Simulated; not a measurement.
# Atoms in PbSeO₄

PbSeO₄ in the monoclinic space group P2₁/c, a = 6.941 Å, b = 7.418 Å, c = 8.743 Å and β = 127.0°. Cell and atoms were relaxed with PBEsol.

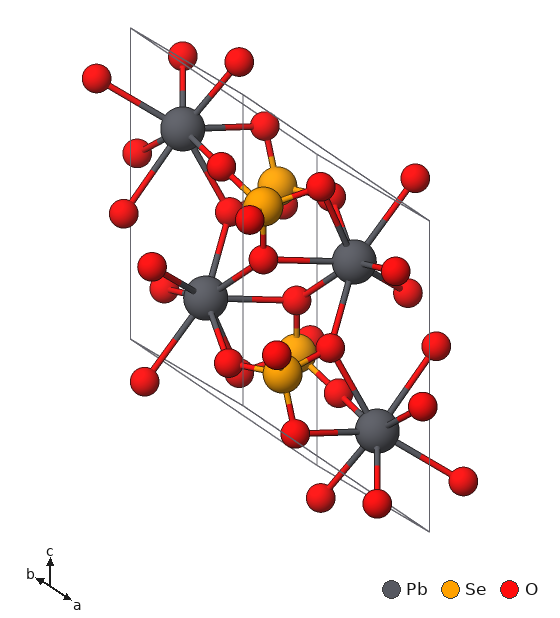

The frame is the conventional cell. Atoms beyond the cell are drawn where they complete the neighbours of those inside.

## Read from the plot

1. How many O atoms surround each Pb, and how far away?
2. By how many O atoms is Se surrounded, and in which shape?
3. And seen from O: to which atoms is it bound?

## Answers

1. Eight O, 2.55–2.80 Å away.
2. Four O, at the corners of a tetrahedron, 1.65–1.68 Å away.
3. To two Pb and one Se.

The run says nothing on whether this crystal structure is the stable one.

Cost of the run (cell relaxation, PBEsol, PbSeO4, 24 atoms, k-mesh 5×4×4, cutoff 420 eV): 3.5 min of wall time on 4 threads of Intel Xeon Platinum 8259CL at 2.50GHz (Skylake/Cascade Lake), shared host.
